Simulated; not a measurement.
**BeMgH₂ (triplet): the correlation ladder at a displaced geometry (v1), 6-31G**

Aim: climb from Hartree-Fock through coupled cluster and multireference methods for BeMgH₂ (triplet) at one geometry and basis, and see what each rung misses.

Method: 6-31G, core rule «outside noble gas», up to 6 orbitals frozen; program: unnamed code, Gaussian basis.

The runs, in order: UHF; CCSD(T) on ROHF; CCSD(T) on UHF; BCCD(T) on ROHF; CISD as a restricted active space (open shells left free, so some higher excitations enter); CCSDT(Q) on ROHF; CCSDT(Q) on UHF; CISDTQ; CCSDTQ on ROHF; CCSDTQ on UHF; CASSCF and MRCISD+Q, 6 electrons in 10 orbitals; CASSCF and NEVPT2, 6 electrons in 10 orbitals; Full CI.

23 further runs of the same task are left out: 3 for a known fault of the program, 9 that didn't finish, 11 set aside as unsound or not needed. Runs told in other sessions of the task aren't counted.

## 1. The geometry

The geometry is a PBE0/def2-TZVP stationary point (not a proven minimum) with its atoms shifted at random (size 0.040 Å).

4 atoms, charge 0, spin multiplicity 3.

Atoms are counted from 1 here; the program's logs count them from 0.

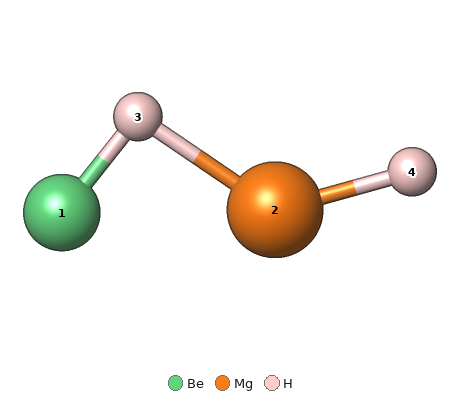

The structure; beryllium green, magnesium orange, hydrogen pink; atoms are numbered from 1 in the order of the file.

In the tables R marks a restricted open-shell determinant and U an unrestricted one; 'valence' is the active space of 6 electrons in 10 orbitals; energies count from the table's Hartree-Fock row.

## 2. UHF

Contents of in.yaml:

```yaml
crystal:
  periodic: [false, false, false]
  atoms:
    - {symbol: Be, position_ang: [0.000816, -0.053581, 1.924080]}
    - {symbol: Mg, position_ang: [-0.000017, -0.042476, -0.658150]}
    - {symbol: H, position_ang: [0.047947, 1.102673, 0.987874]}
    - {symbol: H, position_ang: [-0.054830, 0.400652, -2.321121]}
basis:
  gaussian: {orbitals: 6-31G}
magnetization: {spin_polarized: true, initial_magnetization: 2}
hamiltonian: {xc: hf}
output: {orbitals: {seedname: orbitals}}
```

Command:

```console
$ dft run in.yaml --threads 1 --pin off --events-out ev --progress --plain --max-ram 2393MiB
```

Output:

```text
Functional definition: HF
  name "HF"
  cite "Fock, Z. Phys. 61, 126 (1930) doi:10.1007/BF01340294"
  parent pbe
  exchange = exact_x
  correlation = 0
321 factors; integrals over basis functions are off by at most 2.3e-4 eV
mean field evaluation 1: about -5856.0521 eV, gradient 7.4e0 eV
mean field evaluation 2: about -5856.0829 eV, gradient 7.4e0 eV
mean field evaluation 4: about -5857.8499 eV, gradient 1.7e0 eV
mean field evaluation 8: about -5857.9910 eV, gradient 1.1e-2 eV
mean field evaluation 16: about -5857.8019 eV, gradient 8.1e-1 eV
mean field evaluation 32: about -5856.5085 eV, gradient 3.1e0 eV
mean field -5857.99103690 eV, -215.2771999170 hartree, gradient 3.5e-5 eV, S^2 2.002669; 1 other end points of the search recorded, 0 dependent functions left out
reference -5857.99103690 eV, -215.2771999170 hartree; 10, 8 occupied and 16, 18 virtual orbitals, 321 factors
Total energy: -5857.99103690 eV, -215.2771999170 hartree
```

Run time: 0.18 s. Hardware: 1 thread of Arm Neoverse V2, shared host.

From the report: ⟨S²⟩ of the determinant 2.003 (pure triplet: 2.00).

## 3. CCSD(T) on ROHF

Changes to in.yaml since step 2:

```diff
@@ -9,4 +9,4 @@
   gaussian: {orbitals: 6-31G}
-magnetization: {spin_polarized: true, initial_magnetization: 2}
-hamiltonian: {xc: hf}
-output: {orbitals: {seedname: orbitals}}
+magnetization: {spin_polarized: false, initial_magnetization: 2}
+correlation: {method: ccsd_t, electrons: outside_noble_gas}
+output: {forces: true}
```

The command is unchanged.

Output, shortened:

```text
Functional definition: HF
  name "HF"
  cite "Fock, Z. Phys. 61, 126 (1930) doi:10.1007/BF01340294"
  parent pbe
[...]
321 factors; integrals over basis functions are off by at most 2.3e-4 eV
[...]
mean field -5857.97778617 eV, -215.2767129617 hartree, gradient 2.5e-6 eV, S^2 2.000000; 6 other end points of the search recorded, 0 dependent functions left out
determinant -5857.97778617 eV, -215.2767129617 hartree, with singles and doubles -5859.39242412 eV, -215.3286999476 hartree
determinant -5856.97139581 eV, -215.2397287981 hartree, with singles and doubles -5858.47838717 eV, -215.2951097094 hartree
determinant -5854.67261509 eV, -215.1552501648 hartree, with singles and doubles -5856.28344022 eV, -215.2144468966 hartree
6 core orbitals not correlated: weight in the atoms' cores, before any rotation towards them, 1.000 or more for the frozen orbitals, at most 0.000 for the correlated occupied ones
reference -5857.97778617 eV, -215.2767129617 hartree; 4, 2 occupied and 16, 18 virtual orbitals, 321 factors
second order -0.94643812 eV of doubles, -0.00744316 eV of singles
cycle   1  -1.41471100 eV  change   -7.3e-5 eV  update   5.7e-4
[...]
cycle  12  -1.41490941 eV  change   -5.0e-7 eV  update   3.3e-7
perturbative correction -0.02482196 eV, -0.0009121900 hartree
[...]
Total energy: -5859.41751754 eV, -215.3296221136 hartree
Atom 0 at     0.000816    -0.053581     1.924080 Å, force     0.024735     0.386163    -0.060810 eV/Å
Atom 1 at    -0.000017    -0.042476    -0.658150 Å, force    -0.008344    -0.144708    -0.056664 eV/Å
Atom 2 at     0.047947     1.102673     0.987874 Å, force    -0.017075    -0.321882     0.400074 eV/Å
Atom 3 at    -0.054830     0.400652    -2.321121 Å, force     0.000684     0.080426    -0.282601 eV/Å
Dipole moment:     0.022331    -0.118017    -0.001472 e Å
```

It took 0.78 s on 1 thread of Arm Neoverse V2, shared host.

From the report: correlation -1.4397 eV; T1 0.022; largest double amplitude 0.03.

## 4. CCSD(T) on UHF

Changes to in.yaml since step 3:

```diff
@@ -9,3 +9,3 @@
   gaussian: {orbitals: 6-31G}
-magnetization: {spin_polarized: false, initial_magnetization: 2}
+magnetization: {spin_polarized: true, initial_magnetization: 2}
 correlation: {method: ccsd_t, electrons: outside_noble_gas}
```

The command is unchanged.

Output, shortened:

```text
Functional definition: HF
  name "HF"
  cite "Fock, Z. Phys. 61, 126 (1930) doi:10.1007/BF01340294"
  parent pbe
[...]
321 factors; integrals over basis functions are off by at most 2.3e-4 eV
[...]
mean field -5857.99103690 eV, -215.2771999170 hartree, gradient 3.0e-6 eV, S^2 2.002669; 6 other end points of the search recorded, 0 dependent functions left out
determinant -5857.99103690 eV, -215.2771999170 hartree, with singles and doubles -5859.39332878 eV, -215.3287331933 hartree
determinant -5856.98612146 eV, -215.2402699560 hartree, with singles and doubles -5858.47900963 eV, -215.2951325842 hartree
determinant -5855.31629419 eV, -215.1789049354 hartree, with singles and doubles -5856.87459726 eV, -215.2361715171 hartree
determinant -5854.70030170 eV, -215.1562676292 hartree, with singles and doubles -5856.28563475 eV, -215.2145275442 hartree
6 core orbitals not correlated: weight in the atoms' cores, before any rotation towards them, 1.000 or more for the frozen orbitals, at most 0.000 for the correlated occupied ones
reference -5857.99103690 eV, -215.2771999170 hartree; 4, 2 occupied and 16, 18 virtual orbitals, 321 factors
second order -0.94440138 eV of doubles, -0.00000000 eV of singles
cycle   1  -1.40235131 eV  change   -5.9e-5 eV  update   5.4e-4
[...]
cycle  12  -1.40254713 eV  change   -4.4e-7 eV  update   3.0e-7
perturbative correction -0.02426180 eV, -0.0008916046 hartree
[...]
Total energy: -5859.41784582 eV, -215.3296341779 hartree
Atom 0 at     0.000816    -0.053581     1.924080 Å, force     0.024726     0.385832    -0.060547 eV/Å
Atom 1 at    -0.000017    -0.042476    -0.658150 Å, force    -0.008347    -0.145374    -0.056649 eV/Å
Atom 2 at     0.047947     1.102673     0.987874 Å, force    -0.017048    -0.321101     0.400353 eV/Å
Atom 3 at    -0.054830     0.400652    -2.321121 Å, force     0.000669     0.080643    -0.283156 eV/Å
Dipole moment:     0.022321    -0.117871    -0.001305 e Å
```

It took 0.75 s on 1 thread of Arm Neoverse V2, shared host.

From the report: ⟨S²⟩ of the determinant 2.003 (pure triplet: 2.00); correlation -1.4268 eV; T1 0.020; largest double amplitude 0.03.

## 5. BCCD(T) on ROHF

Changes to in.yaml since step 4:

```diff
@@ -9,4 +9,3 @@
   gaussian: {orbitals: 6-31G}
-magnetization: {spin_polarized: true, initial_magnetization: 2}
-correlation: {method: ccsd_t, electrons: outside_noble_gas}
-output: {forces: true}
+magnetization: {spin_polarized: false, initial_magnetization: 2}
+correlation: {method: bccd_t, electrons: outside_noble_gas}
```

Same command.

Output, shortened:

```text
Functional definition: HF
  name "HF"
  cite "Fock, Z. Phys. 61, 126 (1930) doi:10.1007/BF01340294"
  parent pbe
[...]
321 factors; integrals over basis functions are off by at most 2.3e-4 eV
[...]
mean field -5857.97778617 eV, -215.2767129617 hartree, gradient 2.5e-6 eV, S^2 2.000000; 6 other end points of the search recorded, 0 dependent functions left out
determinant -5857.97778617 eV, -215.2767129617 hartree, with singles and doubles -5859.39242412 eV, -215.3286999476 hartree
determinant -5856.97139581 eV, -215.2397287981 hartree, with singles and doubles -5858.47838717 eV, -215.2951097094 hartree
determinant -5854.67261509 eV, -215.1552501648 hartree, with singles and doubles -5856.28344022 eV, -215.2144468966 hartree
6 core orbitals not correlated: weight in the atoms' cores, before any rotation towards them, 1.000 or more for the frozen orbitals, at most 0.000 for the correlated occupied ones
reference -5857.97778617 eV, -215.2767129617 hartree; 4, 2 occupied and 16, 18 virtual orbitals, 321 factors
second order -0.94643812 eV of doubles, -0.00744316 eV of singles
cycle   1  -1.41580718 eV  change   -1.2e-3 eV  update   4.2e-3
[...]
cycle  11  -1.41477938 eV  change   -1.7e-6 eV  update   5.4e-6
perturbative correction -0.02508996 eV, -0.0009220391 hartree
Total energy: -5859.41765551 eV, -215.3296271842 hartree
```

Run time: 0.54 s. Hardware: 1 thread of Arm Neoverse V2, shared host.

From the report: correlation -1.4399 eV; largest double amplitude 0.03.

## 6. CISD as a restricted active space (open shells left free, so some higher excitations enter)

Changes to in.yaml since step 5:

```diff
@@ -10,2 +10,2 @@
 magnetization: {spin_polarized: false, initial_magnetization: 2}
-correlation: {method: bccd_t, electrons: outside_noble_gas}
+correlation: {active_space: {ras: {orbitals: [2, 2, 16], electrons: 6, max_holes: 2, max_particles: 2}, fixed_orbitals: true}}
```

Same command.

Output:

```text
Functional definition: HF
  name "HF"
  cite "Fock, Z. Phys. 61, 126 (1930) doi:10.1007/BF01340294"
  parent pbe
  exchange = exact_x
  correlation = 0
321 factors; integrals over basis functions are off by at most 2.3e-4 eV
mean field evaluation 1: about -5856.1023 eV, gradient 7.9e0 eV
mean field evaluation 2: about -5856.1334 eV, gradient 8.0e0 eV
mean field evaluation 4: about -5857.9305 eV, gradient 1.3e0 eV
mean field evaluation 8: about -5857.9778 eV, gradient 2.9e-3 eV
mean field evaluation 16: about -5857.9770 eV, gradient 1.6e-1 eV
mean field -5857.97778617 eV, -215.2767129617 hartree, gradient 2.5e-6 eV, S^2 2.000000; 4 other end points of the search recorded, 0 dependent functions left out
reference -5857.97778617 eV, -215.2767129617 hartree; 10, 8 occupied and 16, 18 virtual orbitals, 321 factors
state -5859.36147736 eV, -215.3275626751 hartree
Total energy: -5859.36147736 eV, -215.3275626751 hartree
```

Wall time 0.3 s (1 thread of Arm Neoverse V2, shared host).

From the report: 10,512 determinants.

## 7. CCSDT(Q) on ROHF

Changes to in.yaml since step 6:

```diff
@@ -10,2 +10,2 @@
 magnetization: {spin_polarized: false, initial_magnetization: 2}
-correlation: {active_space: {ras: {orbitals: [2, 2, 16], electrons: 6, max_holes: 2, max_particles: 2}, fixed_orbitals: true}}
+correlation: {method: ccsdt_q, electrons: outside_noble_gas}
```

The command is unchanged.

Output, shortened:

```text
Functional definition: HF
  name "HF"
  cite "Fock, Z. Phys. 61, 126 (1930) doi:10.1007/BF01340294"
  parent pbe
[...]
559 factors; integrals over basis functions are off by at most 2.1e-7 eV
[...]
mean field -5857.97791639 eV, -215.2767177473 hartree, gradient 2.5e-6 eV, S^2 2.000000; 6 other end points of the search recorded, 0 dependent functions left out
determinant -5857.97791639 eV, -215.2767177473 hartree, with singles and doubles -5859.39256496 eV, -215.3287051233 hartree
determinant -5856.97152728 eV, -215.2397336295 hartree, with singles and doubles -5858.47852871 eV, -215.2951149107 hartree
determinant -5854.67275458 eV, -215.1552552911 hartree, with singles and doubles -5856.28355801 eV, -215.2144512255 hartree
6 core orbitals not correlated: weight in the atoms' cores, before any rotation towards them, 1.000 or more for the frozen orbitals, at most 0.000 for the correlated occupied ones
reference -5857.97791639 eV, -215.2767177473 hartree; 4, 2 occupied and 16, 18 virtual orbitals, 559 factors
second order -0.94645316 eV of doubles, -0.00744324 eV of singles
cycle   1  -1.22895112 eV  change   -2.7e-1 eV  update   5.6e-2
[...]
cycle  19  -1.45433182 eV  change   -2.3e-7 eV  update   6.3e-7
perturbative correction -0.00058490 eV, -0.0000214947 hartree
Total energy: -5859.43283311 eV, -215.3301849506 hartree
```

Run time: 1.4 s. Hardware: 1 thread of Arm Neoverse V2, shared host.

From the report: correlation -1.4549 eV; T1 0.024; largest double amplitude 0.03.

## 8. CCSDT(Q) on UHF

Changes to in.yaml since step 7:

```diff
@@ -9,3 +9,3 @@
   gaussian: {orbitals: 6-31G}
-magnetization: {spin_polarized: false, initial_magnetization: 2}
+magnetization: {spin_polarized: true, initial_magnetization: 2}
 correlation: {method: ccsdt_q, electrons: outside_noble_gas}
```

Same command.

Output, shortened:

```text
Functional definition: HF
  name "HF"
  cite "Fock, Z. Phys. 61, 126 (1930) doi:10.1007/BF01340294"
  parent pbe
[...]
559 factors; integrals over basis functions are off by at most 2.1e-7 eV
[...]
mean field -5857.99116734 eV, -215.2772047106 hartree, gradient 3.0e-6 eV, S^2 2.002669; 6 other end points of the search recorded, 0 dependent functions left out
determinant -5857.99116734 eV, -215.2772047106 hartree, with singles and doubles -5859.39346966 eV, -215.3287383706 hartree
determinant -5856.98625325 eV, -215.2402747992 hartree, with singles and doubles -5858.47915098 eV, -215.2951377786 hartree
determinant -5855.31642109 eV, -215.1789095990 hartree, with singles and doubles -5856.87472656 eV, -215.2361762688 hartree
determinant -5854.70043995 eV, -215.1562727098 hartree, with singles and doubles -5856.28578137 eV, -215.2145329324 hartree
6 core orbitals not correlated: weight in the atoms' cores, before any rotation towards them, 1.000 or more for the frozen orbitals, at most 0.000 for the correlated occupied ones
reference -5857.99116734 eV, -215.2772047106 hartree; 4, 2 occupied and 16, 18 virtual orbitals, 559 factors
second order -0.94441641 eV of doubles, -0.00000000 eV of singles
cycle   1  -1.21873154 eV  change   -2.7e-1 eV  update   5.6e-2
[...]
cycle  19  -1.44121647 eV  change   -2.6e-7 eV  update   6.0e-7
perturbative correction -0.00058343 eV, -0.0000214406 hartree
Total energy: -5859.43296723 eV, -215.3301898794 hartree
```

Run time: 1.3 s. Hardware: 1 thread of Arm Neoverse V2, shared host.

From the report: ⟨S²⟩ of the determinant 2.003 (pure triplet: 2.00); correlation -1.4418 eV; T1 0.021; largest double amplitude 0.03.

## 9. CISDTQ

Changes to in.yaml since step 8:

```diff
@@ -9,3 +9,3 @@
   gaussian: {orbitals: 6-31G}
-magnetization: {spin_polarized: true, initial_magnetization: 2}
-correlation: {method: ccsdt_q, electrons: outside_noble_gas}
+magnetization: {spin_polarized: false, initial_magnetization: 2}
+correlation: {active_space: {ras: {orbitals: [2, 2, 16], electrons: 6, max_holes: 4, max_particles: 4}, fixed_orbitals: true}}
```

The command is unchanged.

Output:

```text
Functional definition: HF
  name "HF"
  cite "Fock, Z. Phys. 61, 126 (1930) doi:10.1007/BF01340294"
  parent pbe
  exchange = exact_x
  correlation = 0
321 factors; integrals over basis functions are off by at most 2.3e-4 eV
mean field evaluation 1: about -5856.1023 eV, gradient 7.9e0 eV
mean field evaluation 2: about -5856.1334 eV, gradient 8.0e0 eV
mean field evaluation 4: about -5857.9305 eV, gradient 1.3e0 eV
mean field evaluation 8: about -5857.9778 eV, gradient 2.9e-3 eV
mean field evaluation 16: about -5857.9770 eV, gradient 1.6e-1 eV
mean field -5857.97778617 eV, -215.2767129617 hartree, gradient 2.5e-6 eV, S^2 2.000000; 4 other end points of the search recorded, 0 dependent functions left out
reference -5857.97778617 eV, -215.2767129617 hartree; 10, 8 occupied and 16, 18 virtual orbitals, 321 factors
state -5859.43205633 eV, -215.3301564043 hartree
Total energy: -5859.43205633 eV, -215.3301564043 hartree
```

Run time: 1.5 s. Hardware: 1 thread of Arm Neoverse V2, shared host.

From the report: 448,400 determinants.

## 10. CCSDTQ on ROHF

Changes to in.yaml since step 9:

```diff
@@ -10,2 +10,2 @@
 magnetization: {spin_polarized: false, initial_magnetization: 2}
-correlation: {active_space: {ras: {orbitals: [2, 2, 16], electrons: 6, max_holes: 4, max_particles: 4}, fixed_orbitals: true}}
+correlation: {method: ccsdtq, electrons: outside_noble_gas}
```

Same command.

Output, shortened:

```text
Functional definition: HF
  name "HF"
  cite "Fock, Z. Phys. 61, 126 (1930) doi:10.1007/BF01340294"
  parent pbe
[...]
559 factors; integrals over basis functions are off by at most 2.1e-7 eV
[...]
mean field -5857.97791639 eV, -215.2767177473 hartree, gradient 2.5e-6 eV, S^2 2.000000; 6 other end points of the search recorded, 0 dependent functions left out
determinant -5857.97791639 eV, -215.2767177473 hartree, with singles and doubles -5859.39256496 eV, -215.3287051233 hartree
determinant -5856.97152728 eV, -215.2397336295 hartree, with singles and doubles -5858.47852871 eV, -215.2951149107 hartree
determinant -5854.67275458 eV, -215.1552552911 hartree, with singles and doubles -5856.28355801 eV, -215.2144512255 hartree
6 core orbitals not correlated: weight in the atoms' cores, before any rotation towards them, 1.000 or more for the frozen orbitals, at most 0.000 for the correlated occupied ones
reference -5857.97791639 eV, -215.2767177473 hartree; 4, 2 occupied and 16, 18 virtual orbitals, 559 factors
second order -0.94645316 eV of doubles, -0.00744324 eV of singles
cycle   1  -1.22895112 eV  change   -2.7e-1 eV  update   5.6e-2
[...]
cycle  20  -1.45519903 eV  change   -1.3e-7 eV  update   6.1e-7
Total energy: -5859.43311542 eV, -215.3301953254 hartree
```

Run time: 13 s. Hardware: 1 thread of Arm Neoverse V2, shared host.

From the report: correlation -1.4552 eV; T1 0.024; largest double amplitude 0.03.

## 11. CCSDTQ on UHF

Changes to in.yaml since step 10:

```diff
@@ -9,3 +9,3 @@
   gaussian: {orbitals: 6-31G}
-magnetization: {spin_polarized: false, initial_magnetization: 2}
+magnetization: {spin_polarized: true, initial_magnetization: 2}
 correlation: {method: ccsdtq, electrons: outside_noble_gas}
```

The command is unchanged.

Output, shortened:

```text
Functional definition: HF
  name "HF"
  cite "Fock, Z. Phys. 61, 126 (1930) doi:10.1007/BF01340294"
  parent pbe
[...]
559 factors; integrals over basis functions are off by at most 2.1e-7 eV
[...]
mean field -5857.99116734 eV, -215.2772047106 hartree, gradient 3.0e-6 eV, S^2 2.002669; 6 other end points of the search recorded, 0 dependent functions left out
determinant -5857.99116734 eV, -215.2772047106 hartree, with singles and doubles -5859.39346966 eV, -215.3287383706 hartree
determinant -5856.98625325 eV, -215.2402747992 hartree, with singles and doubles -5858.47915098 eV, -215.2951377786 hartree
determinant -5855.31642109 eV, -215.1789095990 hartree, with singles and doubles -5856.87472656 eV, -215.2361762688 hartree
determinant -5854.70043995 eV, -215.1562727098 hartree, with singles and doubles -5856.28578137 eV, -215.2145329324 hartree
6 core orbitals not correlated: weight in the atoms' cores, before any rotation towards them, 1.000 or more for the frozen orbitals, at most 0.000 for the correlated occupied ones
reference -5857.99116734 eV, -215.2772047106 hartree; 4, 2 occupied and 16, 18 virtual orbitals, 559 factors
second order -0.94441641 eV of doubles, -0.00000000 eV of singles
cycle   1  -1.21873154 eV  change   -2.7e-1 eV  update   5.6e-2
[...]
cycle  20  -1.44206642 eV  change   -1.6e-7 eV  update   5.8e-7
Total energy: -5859.43323376 eV, -215.3301996740 hartree
```

Run time: 13 s. Hardware: 1 thread of Arm Neoverse V2, shared host.

From the report: ⟨S²⟩ of the determinant 2.003 (pure triplet: 2.00); correlation -1.4421 eV; T1 0.021; largest double amplitude 0.03.

## 12. CASSCF and MRCISD+Q, 6 electrons in 10 orbitals

Changes to in.yaml since step 11:

```diff
@@ -9,3 +9,3 @@
   gaussian: {orbitals: 6-31G}
-magnetization: {spin_polarized: true, initial_magnetization: 2}
-correlation: {method: ccsdtq, electrons: outside_noble_gas}
+magnetization: {spin_polarized: false, initial_magnetization: 2}
+correlation: {method: fic_mrcisd_q, electrons: outside_noble_gas, active_space: {window: {electrons: 6, orbitals: 10}, shells: [{species: Be, l: s, shell: 2}, {species: Be, l: p, shell: 2}, {species: H, l: s, shell: 1}, {species: Mg, l: s, shell: 3}, {species: Mg, l: p, shell: 3}]}}
```

Launched as before.

Output, shortened:

```text
Functional definition: HF
  name "HF"
  cite "Fock, Z. Phys. 61, 126 (1930) doi:10.1007/BF01340294"
  parent pbe
[...]
559 factors; integrals over basis functions are off by at most 2.1e-7 eV
[...]
mean field -5857.97791639 eV, -215.2767177473 hartree, gradient 2.5e-6 eV, S^2 2.000000; 4 other end points of the search recorded, 0 dependent functions left out
reference -5857.97791639 eV, -215.2767177473 hartree; 10, 8 occupied and 16, 18 virtual orbitals, 559 factors
state -5859.16425860 eV, -215.3203150193 hartree
contracted CI cycle   1: correlation 0.00000000 eV, 0.0000000000 hartree, residual 2.93e0 eV
contracted CI cycle   2: correlation -0.24402878 eV, -0.0089678921 hartree, residual 7.55e-1 eV
contracted CI cycle   3: correlation -0.25851162 eV, -0.0095001269 hartree, residual 2.05e-1 eV
contracted CI cycle   4: correlation -0.25950497 eV, -0.0095366316 hartree, residual 6.30e-2 eV
contracted CI cycle   5: correlation -0.25959187 eV, -0.0095398253 hartree, residual 1.91e-2 eV
contracted CI cycle   6: correlation -0.25960106 eV, -0.0095401630 hartree, residual 5.75e-3 eV
contracted CI cycle   7: correlation -0.25960190 eV, -0.0095401939 hartree, residual 1.80e-3 eV
contracted CI cycle   8: correlation -0.25960198 eV, -0.0095401968 hartree, residual 5.36e-4 eV
state -5859.16425860 eV, -215.3203150193 hartree; corrected -5859.42635585 eV, -215.3299469157 hartree
Total energy: -5859.42635585 eV, -215.3299469157 hartree
Checks for a lower state left out: starts, orbital_swaps
```

Wall time 6.5 s (1 thread of Arm Neoverse V2, shared host); peak memory 0.76 GiB.

From the report: 14,400 determinants; active occupations 1.96, 1.96, 1.00, 0.99, 0.04, 0.02, 0.01, 0.01, 0.01, 0.01.

(Part 1 of 2 ends here.)
